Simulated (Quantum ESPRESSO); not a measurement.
# Infrared lines of KBr

KBr in the cubic space group Fm3̄m, with a = 6.340 Å. Zone-centre modes computed with LDA in Quantum ESPRESSO (a plane-wave cutoff of 544 eV and 6 × 6 × 6 k-points), at the computed lattice constants. Each line is drawn with a width of 4 cm⁻¹, chosen for the plot; the lines are those of transverse modes, and the longitudinal ones of polar modes lie higher.

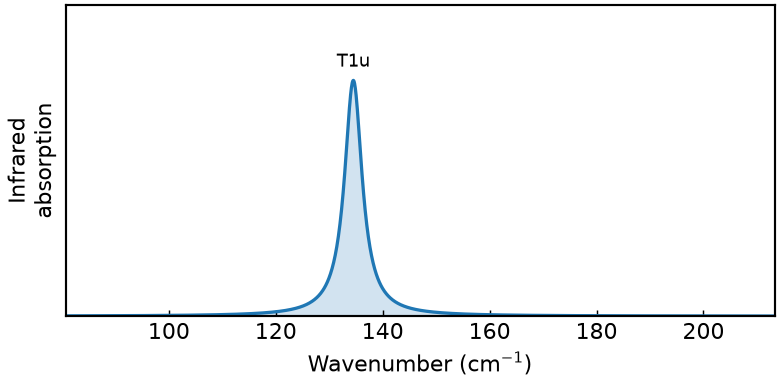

With two atoms in the primitive cell there are 3 optical modes. The two transverse ones lie at 134.5 cm⁻¹; the longitudinal one is lifted by its electric field.

Wall times in the study that this comes from, which may hold more runs than are used here (LDA, KBr, 2 atoms, k-mesh 6×6×6, cutoff 40 Ry), on shared hosts:

| program | run | hardware | wall time |
| --- | --- | --- | --- |
| Quantum ESPRESSO's pw.x | SCF | 4 MPI ranks of Arm Neoverse V1 | 5 s |
| Quantum ESPRESSO's ph.x | phonons by linear response | 4 MPI ranks of Arm Neoverse V1 | 57 s |
| Quantum ESPRESSO's dynmat.x | zone-centre modes, IR and Raman | 1 thread of Arm Neoverse V1 | 0.45 s |

Each time is that of one step. Some steps read the files of earlier runs, which need not all be listed here.

[This study's Quantum ESPRESSO runs used version 7.5.]
